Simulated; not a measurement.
# The crystal structure of KMgCl₃

KMgCl₃, orthorhombic, space group Pnma (No. 62); a = 6.988 Å, b = 9.842 Å and c = 6.891 Å. This is the relaxed structure, by PBEsol.

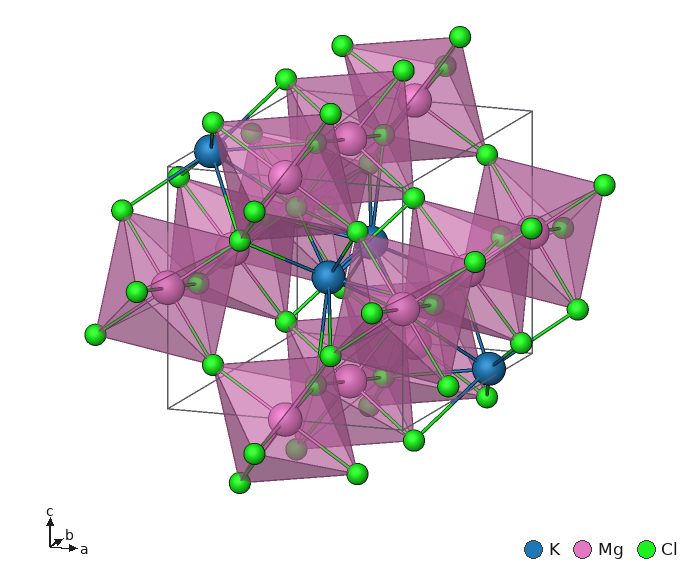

The Mg atoms sit inside the shaded polyhedra. The frame is the conventional cell. Atoms beyond the cell are drawn where they complete the neighbours of those inside.

Each K has eight Cl neighbours, four at 3.12–3.16 Å and four at 3.35–3.36 Å. Each Mg has six Cl neighbours, 2.50–2.51 Å away, at the corners of an octahedron. The MgCl₆ octahedra share corners with one another. Taken together, the bonds run through the whole crystal in three dimensions.

With 4 formula units in a cell of 474.0 Å³ the density is 2.38 g/cm³. Whether KMgCl₃ takes this structure at room conditions isn't tested here.

Cost of the run (cell relaxation, PBEsol, KMgCl3, 20 atoms, k-mesh 4×3×4, cutoff 420 eV): 70 s of wall time on 4 threads of Arm Neoverse V1, shared host.
